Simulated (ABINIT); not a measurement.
## KBr (Pm-3m): G0W0 in ABINIT against the screening cutoff in the self-energy

Aim: move the screening cutoff in the self-energy of a G0W0 run on KBr (Pm-3m) over a wide range.

Main program and level: ABINIT 10.8.3; LDA and many-body steps on it, plane waves.

**1. The structure**

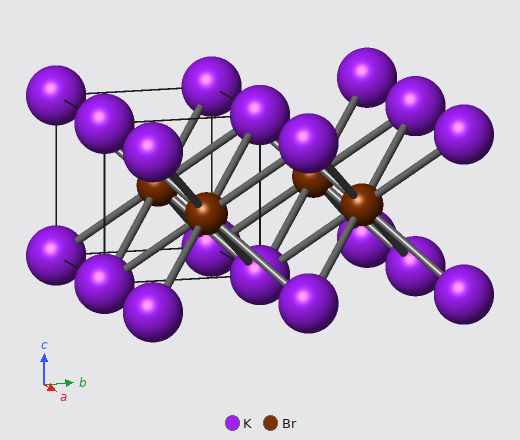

Start, viewed slightly off an axis; potassium purple, bromine brown. 2×2×1 cells are drawn. Some periodic images of atoms are drawn too.

Structure file:

```cif
data_structure
_symmetry_space_group_name_H-M 'Pm-3m'
_symmetry_Int_Tables_number 221
_cell_length_a 4.0435
_cell_length_b 4.0435
_cell_length_c 4.0435
_cell_angle_alpha 90.000
_cell_angle_beta 90.000
_cell_angle_gamma 90.000
_cell_volume 66.11
loop_
_atom_site_label
_atom_site_type_symbol
_atom_site_symmetry_multiplicity
_atom_site_Wyckoff_symbol
_atom_site_fract_x
_atom_site_fract_y
_atom_site_fract_z
_atom_site_occupancy
K1 K 1 a 0.00000 0.00000 0.00000 1
Br1 Br 1 b 0.50000 0.50000 0.50000 1
```

The cell and positions are those that the Materials Project relaxed with its own functionals (PBE, PBE+U or r2SCAN), kept fixed. This is not the form that KBr usually takes at ambient conditions.

**2. Screening, 2×2×2 mesh, 115 bands, screening to 176.9 eV**

This step: ABINIT 10.8.3; RPA screening on LDA, plane waves, norm-conserving pseudopotentials.

The RPA dielectric matrix is built and inverted for each q.

run.abi

```
acell 3*1.0 Angstrom
rprim 
  4.043499000000 0.000000000000 0.000000000000
  0.000000000000 4.043499000000 0.000000000000
  0.000000000000 0.000000000000 4.043499000000
ntypat 2
znucl 19 35
natom 2
typat 1 2
xred 
  0.000000000000 0.000000000000 0.000000000000
  0.500000000000 0.500000000000 0.500000000000
pp_dirpath "pseudos"
pseudos "K.upf, Br.upf"
ecut 32
ngkpt 2 2 2
nshiftk 1
shiftk 0 0 0
kptopt 1
chksymbreak 0
istwfk *1
occopt 1
irdwfk 1
optdriver 3
nband 115
ecuteps 6.5
inclvkb 2
awtr 1
symchi 1
indata_prefix "in"
outdata_prefix "out"
tmpdata_prefix "tmp"
```

Launch:

```bash
> OMP_NUM_THREADS=1 mpirun -n 4 abinit run.abi > log
```

Log:

```text
.Version 10.8.3 of ABINIT. v10.8.2 released Aug 2026.

 Symmetries : space group Pm -3 m (#221); Bravais cP (primitive cubic)
[... echo of the input left out ...]
== DATASET  1 ==================================================================
-   mpi_nproc: 4, omp_nthreads: 1 (-1 if OMP is not activated)

--- !DatasetInfo
iteration_state: {dtset: 1, }
dimensions: {natom: 2, nkpt: 4, mband: 115, nsppol: 1, nspinor: 1, nspden: 1, mpw: 3900, }
cutoff_energies: {ecut:  32.0, pawecutdg:  -1.0, }
electrons: {nelect:   1.60000000E+01, charge:   0.00000000E+00, occopt:   1.00000000E+00, tsmear:   1.00000000E-02, }

 SCREENING: Calculation of the susceptibility and dielectric matrices

 Based on a program developped by R.W. Godby, V. Olevano, G. Onida, and L. Reining.
 Incorporated in ABINIT by V. Olevano, G.-M. Rignanese, and M. Torrent.
.Using double precision arithmetic ; gwpc =  8

[... cell and pseudopotentials left out ...]
--------------------------------------------------------------------------------

 ==== K-mesh for the wavefunctions ====
 Number of points in the irreducible wedge :     4
[... list of points left out ...]
 Together with 48 symmetry operations and time-reversal symmetry
 yields     8 points in the full Brillouin Zone.

 ==== Q-mesh for the screening function ====
 Number of points in the irreducible wedge :     4
[... list of points left out ...]
 Together with 48 symmetry operations and time-reversal symmetry
 yields     8 points in the full Brillouin Zone.

 setmesh: FFT mesh size selected  =    30x   30x   30
          total number of points  =        27000

 vcoul_init : cutoff-mode = AUXILIARY_FUNCTION
 q-points for optical limit:   1
     1)      0.000010    0.000020    0.000030

- screening: taking advantage of time-reversal symmetry
- Maximum band index for partially occupied states nbvw = 8
- Remaining bands to be divided among processors   nbcw = 107
- Number of bands treated by each node ~26

 Number of electrons calculated from density =   16.0000; Expected =   16.0000
 average of density, n =  0.035863
 r_s =    1.8811
 omega_plasma =   18.2676 [eV]

 calculating chi0 at frequencies [eV] :
  1    0.000000E+00    0.000000E+00
  2    0.000000E+00    1.826759E+01

--------------------------------------------------------------------------------
  q-point number  1        q = ( 0.000000, 0.000000, 0.000000) [r.l.u.]
--------------------------------------------------------------------------------
[... chi0 elements left out ...]
 For q-point:  0.000010 0.000020 0.000030
  dielectric constant =   3.7677
  dielectric constant without local fields =   4.4218

  Average fulfillment of the sum rule on Im[epsilon] for q-point    1 :     76.78  [%]
[... wings left out ...]
  q-point number  2        q = ( 0.500000, 0.000000, 0.000000) [r.l.u.]
--------------------------------------------------------------------------------
[... chi0 elements left out ...]
  Average fulfillment of the sum rule on Im[epsilon] for q-point    2 :     81.68  [%]

 [... 2 further q-points ...]
```

Wall time 5 s (4 MPI ranks of Arm Neoverse V2, shared host); peak memory 0.57 GiB.

Numbers from this step:

* ε∞ with local fields, on this mesh, along the program's q direction: 3.768
* the same without local fields: 4.422
* plasma frequency: 18.27 eV
* plane waves in the screening matrix: 365

Local fields lower ε∞ by 15 %. On a Γ-centred mesh this coarse the value itself is usually too large, while a short band sum pulls it down.

**3. 0.7 Ha**

This step: G0W0 on LDA, plane waves, norm-conserving pseudopotentials.

Edit run.abi of step 2 so:

```diff
@@ -23,8 +23,17 @@
 irdwfk 1
-optdriver 3
+optdriver 4
 nband 115
-ecuteps 6.5
-inclvkb 2
-awtr 1
-symchi 1
+gwcalctyp 0
+ecutsigx 32
+symsigma 1
+nkptgw 2
+kptgw 
+  0.5000000000 0.5000000000 0.0000000000
+  0.0000000000 0.0000000000 0.0000000000
+bdgw 
+  6 10
+  6 11
+ecuteps 0.7
+irdscr 1
+ppmodel 1
 indata_prefix "in"
```

Log:

```text
.Version 10.8.3 of ABINIT. v10.8.2 released Aug 2026.

 Symmetries : space group Pm -3 m (#221); Bravais cP (primitive cubic)
[... echo of the input left out ...]
== DATASET  1 ==================================================================
-   mpi_nproc: 4, omp_nthreads: 1 (-1 if OMP is not activated)

--- !DatasetInfo
iteration_state: {dtset: 1, }
dimensions: {natom: 2, nkpt: 4, mband: 115, nsppol: 1, nspinor: 1, nspden: 1, mpw: 3900, }
cutoff_energies: {ecut:  32.0, pawecutdg:  -1.0, }
electrons: {nelect:   1.60000000E+01, charge:   0.00000000E+00, occopt:   1.00000000E+00, tsmear:   1.00000000E-02, }

 SIGMA: Calculation of the GW corrections

 Based on a program developped by R.W. Godby, V. Olevano, G. Onida, and L. Reining.
 Incorporated in ABINIT by V. Olevano, G.-M. Rignanese, and M. Torrent.
.Using double precision arithmetic ; gwpc =  8

[... cell and pseudopotentials left out ...]
--------------------------------------------------------------------------------

 ==== K-mesh for the wavefunctions ====
 Number of points in the irreducible wedge :     4
[... list of points left out ...]
 Together with 48 symmetry operations and time-reversal symmetry
 yields     8 points in the full Brillouin Zone.

 ==== Q-mesh for screening function ====
 Number of points in the irreducible wedge :     4
[... list of points left out ...]
 Together with 48 symmetry operations and time-reversal symmetry
 yields     8 points in the full Brillouin Zone.

 vcoul_init : cutoff-mode = AUXILIARY_FUNCTION
 q-points for optical limit:   1
     1)      0.000010    0.000020    0.000030
 setmesh: FFT mesh size selected  =    40x   40x   40
          total number of points  =        64000

 Number of electrons calculated from density =   16.0000; Expected =   16.0000
 average of density, n =  0.035863
 r_s =    1.8811
 omega_plasma =   18.2676 [eV]

 === KS Band Gaps ===
  >>>> For spin  1
   Minimum direct gap =   3.7415 [eV], located at k-point      :   0.0000  0.0000  0.0000
   Fundamental gap    =   3.4734 [eV], Top of valence bands at :   0.5000  0.5000  0.0000
                                       Bottom of conduction at :   0.0000  0.0000  0.0000
 SIGMA fundamental parameters:
 PLASMON POLE MODEL  1
 number of plane-waves for SigmaX                 3887
 number of plane-waves for SigmaC and W             19
 number of plane-waves for wavefunctions          3887
 number of bands                                   115
 number of independent spin polarizations            1
 number of spinorial components                      1
 number of k-points in IBZ                           4
 number of q-points in IBZ                           4
 number of symmetry operations                      48
 number of k-points in BZ                            8
 number of q-points in BZ                            8
 number of frequencies for dSigma/dE                 9
 frequency step for dSigma/dE [eV]                0.25
 number of omega for Sigma on real axis              0
 max omega for Sigma on real axis  [eV]           0.00
 zcut for avoiding poles [eV]                     0.10

 EPSILON^-1 parameters (SCR file):
 dimension of the eps^-1 matrix on file            365
 dimension of the eps^-1 matrix used                19
 number of plane-waves for wavefunctions          3887
 number of bands                                   115
 number of q-points in IBZ                           4
 number of frequencies                               2
 number of real frequencies                          1
 number of imag frequencies                          1

 matrix elements of self-energy operator (all in [eV])

 Perturbative Calculation

--- !SelfEnergy_ee
iteration_state: {dtset: 1, }
kpoint     : [   0.500,    0.500,    0.000, ]
spin       : 1
KS_gap     :    4.912
QP_gap     :    7.307
Delta_QP_KS:    2.394
data: !SigmaeeData |
     Band     E0 <VxcDFT>   SigX SigC(E0)      Z dSigC/dE  Sig(E)    E-E0       E
        6  -0.485 -11.786 -15.596   2.262   0.826  -0.210 -13.065  -1.279  -1.764
        7  -0.485 -11.786 -15.596   2.262   0.826  -0.210 -13.065  -1.279  -1.764
        8   0.934 -12.877 -16.623   2.389   0.831  -0.203 -14.005  -1.128  -0.194
        9   5.846  -7.855  -3.158  -3.204   0.848  -0.179  -6.588   1.267   7.113
       10   7.173  -9.021  -3.831  -3.225   0.848  -0.179  -7.354   1.667   8.841

--- !SelfEnergy_ee
iteration_state: {dtset: 1, }
kpoint     : [   0.000,    0.000,    0.000, ]
spin       : 1
KS_gap     :    3.741
QP_gap     :    6.055
Delta_QP_KS:    2.314
data: !SigmaeeData |
     Band     E0 <VxcDFT>   SigX SigC(E0)      Z dSigC/dE  Sig(E)    E-E0       E
        6   0.666 -12.659 -16.413   2.354   0.831  -0.204 -13.822  -1.163  -0.497
        7   0.666 -12.659 -16.413   2.354   0.831  -0.204 -13.822  -1.163  -0.497
        8   0.666 -12.659 -16.413   2.354   0.831  -0.204 -13.822  -1.163  -0.497
        9   4.407  -7.880  -3.262  -3.262   0.849  -0.178  -6.729   1.151   5.559
       10   6.528  -8.328  -3.363  -3.220   0.848  -0.179  -6.847   1.481   8.008
       11   6.528  -8.328  -3.363  -3.220   0.848  -0.179  -6.847   1.481   8.008

== END DATASET(S) ==============================================================
================================================================================

 -outvars: echo values of variables after computation  --------
           etotal      0.0000000000E+00
            nband         115
             nkpt           4
          spgroup         221
 [... the other variables as echoed above ...]

 Calculation completed.
```

It took 2.4 s on 4 MPI ranks; peak memory 0.13 GiB; 9.3 s of CPU time.

This step gave:

| Quantity | Value |
| --- | --- |
| G0W0 gap on the points computed | 5.753 eV |
| starting gap on the mesh | 3.473 eV |
| k of the valence top | 0.5, 0.5, 0 |
| k of the conduction bottom | 0, 0, 0 |
| Z at the valence top | 0.831 |
| Z at the conduction bottom | 0.849 |
| least direct G0W0 gap on the computed points | 6.056 eV |

**4. 1.3 Ha**

Edit run.abi of step 3 so:

```diff
@@ -35,3 +35,3 @@
   6 11
-ecuteps 0.7
+ecuteps 1.3
 irdscr 1
```

Log:

```text
.Version 10.8.3 of ABINIT. v10.8.2 released Aug 2026.

 Symmetries : space group Pm -3 m (#221); Bravais cP (primitive cubic)
[... echo of the input left out ...]
== DATASET  1 ==================================================================
-   mpi_nproc: 4, omp_nthreads: 1 (-1 if OMP is not activated)

--- !DatasetInfo
iteration_state: {dtset: 1, }
dimensions: {natom: 2, nkpt: 4, mband: 115, nsppol: 1, nspinor: 1, nspden: 1, mpw: 3900, }
cutoff_energies: {ecut:  32.0, pawecutdg:  -1.0, }
electrons: {nelect:   1.60000000E+01, charge:   0.00000000E+00, occopt:   1.00000000E+00, tsmear:   1.00000000E-02, }

 SIGMA: Calculation of the GW corrections

 Based on a program developped by R.W. Godby, V. Olevano, G. Onida, and L. Reining.
 Incorporated in ABINIT by V. Olevano, G.-M. Rignanese, and M. Torrent.
.Using double precision arithmetic ; gwpc =  8

[... cell and pseudopotentials left out ...]
--------------------------------------------------------------------------------

 ==== K-mesh for the wavefunctions ====
 Number of points in the irreducible wedge :     4
[... list of points left out ...]
 Together with 48 symmetry operations and time-reversal symmetry
 yields     8 points in the full Brillouin Zone.

 ==== Q-mesh for screening function ====
 Number of points in the irreducible wedge :     4
[... list of points left out ...]
 Together with 48 symmetry operations and time-reversal symmetry
 yields     8 points in the full Brillouin Zone.

 vcoul_init : cutoff-mode = AUXILIARY_FUNCTION
 q-points for optical limit:   1
     1)      0.000010    0.000020    0.000030
 setmesh: FFT mesh size selected  =    40x   40x   40
          total number of points  =        64000

 Number of electrons calculated from density =   16.0000; Expected =   16.0000
[...]
number of omega for Sigma on real axis              0
 max omega for Sigma on real axis  [eV]           0.00
 zcut for avoiding poles [eV]                     0.10

 EPSILON^-1 parameters (SCR file):
 dimension of the eps^-1 matrix on file            365
 dimension of the eps^-1 matrix used                27
 number of plane-waves for wavefunctions          3887
 number of bands                                   115
 number of q-points in IBZ                           4
 number of frequencies                               2
 number of real frequencies                          1
 number of imag frequencies                          1

 matrix elements of self-energy operator (all in [eV])

 Perturbative Calculation

--- !SelfEnergy_ee
iteration_state: {dtset: 1, }
kpoint     : [   0.500,    0.500,    0.000, ]
spin       : 1
KS_gap     :    4.912
QP_gap     :    7.196
Delta_QP_KS:    2.284
data: !SigmaeeData |
     Band     E0 <VxcDFT>   SigX SigC(E0)      Z dSigC/dE  Sig(E)    E-E0       E
        6  -0.485 -11.786 -15.596   2.271   0.818  -0.223 -13.044  -1.258  -1.743
        7  -0.485 -11.786 -15.596   2.271   0.818  -0.223 -13.044  -1.258  -1.743
        8   0.934 -12.877 -16.623   2.408   0.822  -0.216 -13.977  -1.100  -0.166
[...]
--- !SelfEnergy_ee
iteration_state: {dtset: 1, }
kpoint     : [   0.000,    0.000,    0.000, ]
spin       : 1
KS_gap     :    3.741
QP_gap     :    5.946
Delta_QP_KS:    2.204
data: !SigmaeeData |
     Band     E0 <VxcDFT>   SigX SigC(E0)      Z dSigC/dE  Sig(E)    E-E0       E
[...]
10   6.528  -8.328  -3.363  -3.282   0.846  -0.182  -6.904   1.424   7.951
       11   6.528  -8.328  -3.363  -3.282   0.846  -0.182  -6.904   1.424   7.951

== END DATASET(S) ==============================================================
================================================================================

 -outvars: echo values of variables after computation  --------
           etotal      0.0000000000E+00
            nband         115
             nkpt           4
          spgroup         221
 [... the other variables as echoed above ...]

 Calculation completed.
```

Elapsed: 2.4 s, on 4 MPI ranks; peak memory 0.13 GiB.

This step gave:

```
G0W0 gap on the points computed              : 5.639 eV
starting gap on the mesh                     : 3.473 eV
k of the valence top                         : 0.5, 0.5, 0
k of the conduction bottom                   : 0, 0, 0
Z at the valence top                         : 0.822
Z at the conduction bottom                   : 0.846
least direct G0W0 gap on the computed points : 5.946 eV
```

**5. 2.3 Ha**

The self-energy is evaluated for the states that the input lists, and the levels follow from it, in one-shot runs by the linearised quasiparticle equation.

Edit run.abi of step 4 so:

```diff
@@ -35,3 +35,3 @@
   6 11
-ecuteps 1.3
+ecuteps 2.3
 irdscr 1
```

Log:

```text
.Version 10.8.3 of ABINIT. v10.8.2 released Aug 2026.

 Symmetries : space group Pm -3 m (#221); Bravais cP (primitive cubic)
[... echo of the input left out ...]
== DATASET  1 ==================================================================
-   mpi_nproc: 4, omp_nthreads: 1 (-1 if OMP is not activated)

--- !DatasetInfo
iteration_state: {dtset: 1, }
dimensions: {natom: 2, nkpt: 4, mband: 115, nsppol: 1, nspinor: 1, nspden: 1, mpw: 3900, }
cutoff_energies: {ecut:  32.0, pawecutdg:  -1.0, }
[...]
Band     E0 <VxcDFT>   SigX SigC(E0)      Z dSigC/dE  Sig(E)    E-E0       E
[...]
10   6.528  -8.328  -3.363  -3.336   0.844  -0.185  -6.953   1.375   7.902
       11   6.528  -8.328  -3.363  -3.336   0.844  -0.185  -6.953   1.375   7.902

== END DATASET(S) ==============================================================
================================================================================

 -outvars: echo values of variables after computation  --------
           etotal      0.0000000000E+00
            nband         115
             nkpt           4
          spgroup         221
 [... the other variables as echoed above ...]

 Calculation completed.
```

Elapsed: 2.7 s, on 4 MPI ranks; peak memory 0.13 GiB.

Numbers from this step:

```yaml
g0w0_gap_on_the_points_computed: 5.76 eV
starting_gap_on_the_mesh: 3.473 eV
k_of_the_valence_top: 0.5, 0.5, 0
k_of_the_conduction_bottom: 0, 0, 0
least_direct_g0w0_gap_on_the_computed_points: 6.05 eV
```

The gap on the mesh goes from 3.47 eV to 5.76 eV, a correction of +2.29 eV.

[end of part 1 of 2]

[Paths, hosts, dates, memory and timing lines, banners, echoed tables and standing remarks are left out of the program output.]

[Logs are printed without paths, hosts, clocks, repeated set-up lines and the standing remarks that a program may print on its own settings, such as how far it seeks lower states.]

[Runs of the session that timed out or met a known fault of the program may be left out.]

[Hosts, paths, dates, database ids (printed as entryN), source tags and the programs' standing remarks are cut or masked in the printed files.]

[G0W0 gaps are taken among the corrected bands and points alone; a level outside them can change the order at an edge.]

[Where the unnamed code stands beside ABINIT at settings called matched, ABINIT's density can come from a denser mesh and the files from another edition; pairs whose starting gaps differed by over 0.03 eV were left out, so agreement reads better than it is.]
